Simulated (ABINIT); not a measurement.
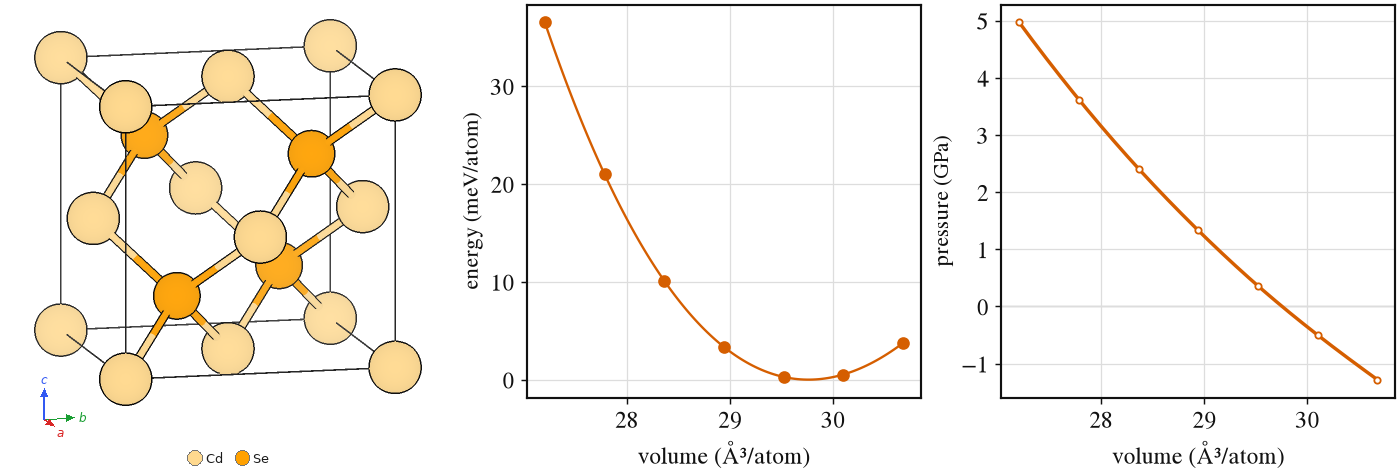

The figure shows the energy and pressure against volume for CdSe, space group F-43m (No. 216). The conventional cell is drawn beside the plot.

Cell as given: a = 4.342 Å, b = 4.342 Å, c = 4.342 Å, α = 60.00°, β = 60.00°, γ = 60.00°; 2 atoms.

Calculation (ABINIT 10.8.3): plane-wave DFT, no spin polarisation; energies at scaled volumes of the given cell, shape and fractions fixed, counted from the fit's minimum, third-order Birch-Murnaghan fit. Level: PBE.

- k mesh: 8×8×8
- occupations: Fermi–Dirac
- smearing width: 0.05 eV
- potentials: JTH PAW PBE v2.0
- wave cutoff: 598.7 eV
- program settings: ecut fine grid 1197.3 eV

Give the fitted equation-of-state parameters.

Answer. A third-order Birch–Murnaghan fit gives V0 = 29.76 Å³/atom, B0 = 45 GPa and B′ = 4.6.

How does the pressure vary with volume?

Answer. It falls from 4.97 GPa at volume 27.21 Å³/atom to −1.28 GPa at 30.68 Å³/atom, and changes sign near 29.76 Å³/atom.

Caveats: pressures at fixed basis lie under the slope of the energies.

Timing: the PBE equation of state behind this (2 atoms in its input) took 3.1 min on one thread of Intel Xeon Platinum 8488C (Sapphire Rapids). Command: `abinit run.abi > log 2>&1`. The host was shared with other jobs.
